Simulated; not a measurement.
# TaCo (Pm-3m): run that restarts from a saved state in Python

Wanted for TaCo (Pm-3m): a run that restarts from a saved state.

Program: the Python package of the program. Level of theory: DFT PBEsol, plane waves, PAW. These are calculated values, not measurements.

## (1) The structure

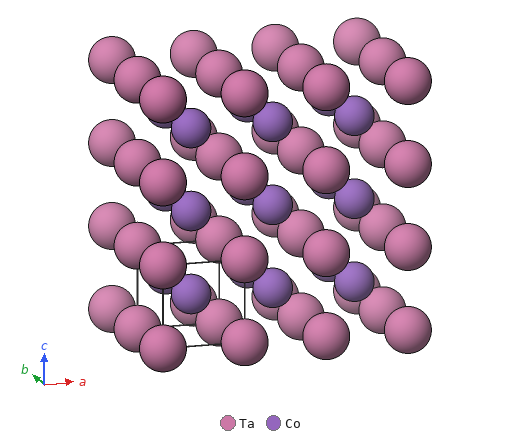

The starting structure, viewed slightly off an axis; tantalum pink, cobalt purple. 3×2×3 cells are drawn. Atoms on cell faces are repeated.

The script holds or builds the structure itself.

## (2) Script

File taco_restart.py:

```python
'''A run of TaCo that can be started again.'''

import dft

MIXING_BETA = 0.2
FILLING = 'Fermi-Dirac'
SMEARING_WIDTH = 0.1
TOLERANCE = 1e-05
MESH = (6, 6, 6)
XC = 'pbesol'


def main() -> None:
    system = (
        dft.Lattice.of((3.068399, 0.0, 0.0), (0.0, 3.068399, 0.0), (0.0, 0.0, 3.068399))
        .atom('Ta', (0.0, 0.0, 0.0))
        .atom('Co', (0.5, 0.5, 0.5))
        .moments(Co=2.5)
    )

    base = (
        system.calculation()
        .spin(dft.SpinTreatment.COLLINEAR)
        .mixing('broyden', ndim=6, beta=MIXING_BETA)
        .occupations(FILLING, width=SMEARING_WIDTH)
        .scf(tolerance=TOLERANCE)
        .kpoints(*MESH)
        .functional(XC)
        .forces()
        .checkpoint(write='ground.run')
    )
    with dft.exiting_at_sigterm():
        out = base.run(resume=True)
    print('returned:', type(out).__name__)
    print(f'F = {out.report["free_energy_ev"]:.5f} eV, {out.report["n_iterations"]} iterations')


if __name__ == '__main__':
    main()
```

## (3) What the engine is handed

The package turns the script's settings into the engine's input:

```yaml
crystal:
  lattice:
    - [3.068399, 0.0, 0.0]
    - [0.0, 3.068399, 0.0]
    - [0.0, 0.0, 3.068399]
  atoms:
    - { symbol: Ta, position: [0.0, 0.0, 0.0] }
    - { symbol: Co, position: [0.5, 0.5, 0.5] }
kpoints:
  mp_grid:
    grid: [6, 6, 6]
hamiltonian:
  xc: pbesol
magnetization:
  spin_polarized: true
  per_species:
    Co: 2.5
scf:
  convergence:
    dr2_threshold: 1.0e-05
  mixing:
    algorithm: broyden
    beta: 0.2
    ndim: 6
  occupations:
    method: fermi_dirac
    width: 0.1
output:
  forces: true
checkpoint:
  write: ground.run
```

## (4) Launch

Run with:

```bash
> python taco_restart.py
```

Standard output:

```text
DeckWarning: basis.ecutwfc = 420 eV, auto-derived from the records' recommended cutoffs: set by Ta (normal level)
DeckWarning: scf.convergence.dr2_threshold = 1e-5 eV is looser than this run's default, which is 1e-7 eV or tighter. The error in the forces grows as the threshold's square root, so leave the key out unless less accurate forces are enough
returned: RunOutcome
F = -14899.72020 eV, 14 iterations
```

(Warnings from the package without file and line.)

Run with:

```bash
> python taco_restart.py
```

Standard output:

```text
DeckWarning: basis.ecutwfc = 420 eV, auto-derived from the records' recommended cutoffs: set by Ta (normal level)
DeckWarning: scf.convergence.dr2_threshold = 1e-5 eV is looser than this run's default, which is 1e-7 eV or tighter. The error in the forces grows as the threshold's square root, so leave the key out unless less accurate forces are enough
returned: CompletedStep
F = -14899.72020 eV, 14 iterations
```

(Warnings from the package without file and line.)

Wall time 5.2 s (1 thread of Arm Neoverse V1, shared host); peak memory 0.37 GiB. That is for all launches together.

Lines on the test bed's own set-up are left out of the output.

## (5) Size and end state of the run

The report of the run holds:

| item | value |
| --- | --- |
| SCF cycles in all | 14 |
| k-points solved | 20 |
| plane waves | 587 |
| bands | 21 |
| valence electrons | 30 |
| free energy (eV) | -14899.72020 |
| Fermi level (eV) | 19.056 |

## (6) What came out

```
              quantity                                value
           free energy  -14899.7202 eV (-7449.8601 eV/atom)
       gap on the mesh                                 none
         largest force                           0.000 eV/Å
moment, net / absolute              1.55 / 1.56 μB per cell
```

What this shows: The mesh shows no gap. All forces vanish by symmetry. What to keep in mind:
- The mesh is modest for a metal, so energies can be off by several to tens of meV an atom and pressures by half a GPa or more; differences at equal mesh fare better.
- Spin-orbit coupling, which matters for elements this heavy, is left out.
- The structure comes from a database of computed cells and needn't be a stable or known phase.
